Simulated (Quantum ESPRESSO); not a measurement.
# Atoms in VClO

VClO (space group Pmmn, No. 59); a = 3.364 Å, b = 3.735 Å and c = 8.635 Å. This is the relaxed structure, by PBE in Quantum ESPRESSO.

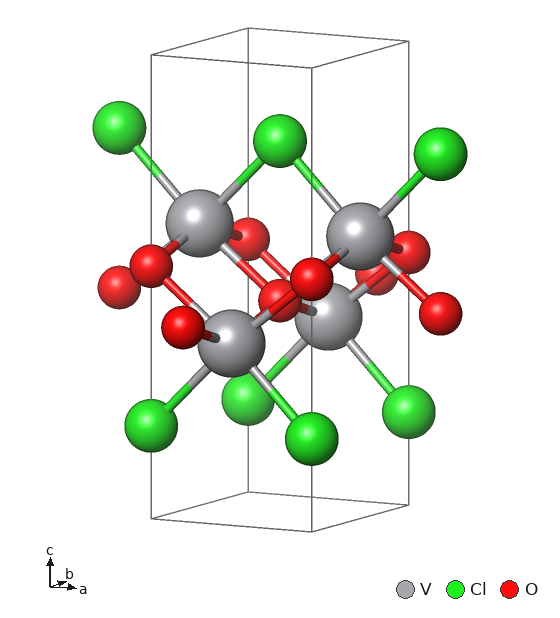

Thin lines mark the conventional cell. Atoms beyond the cell are drawn where they complete the neighbours of those inside.

**How many Cl or O atoms surround each V, and how far away?** Four O and two Cl, four at 1.95–2.14 Å and two at 2.36 Å.

**And seen from Cl: to which atoms is it bound?** To two V.

**And seen from O: to which atoms is it bound?** To four V.

Cost of the run (Quantum ESPRESSO's pw.x, cell relaxation, PBE, spin-polarised, VClO, 6 atoms, k-mesh 6×6×4, cutoff 884.4 eV): 18 min of wall time on 8 MPI ranks of Arm Neoverse V2, shared host.

[This study's Quantum ESPRESSO runs used version 7.5.]
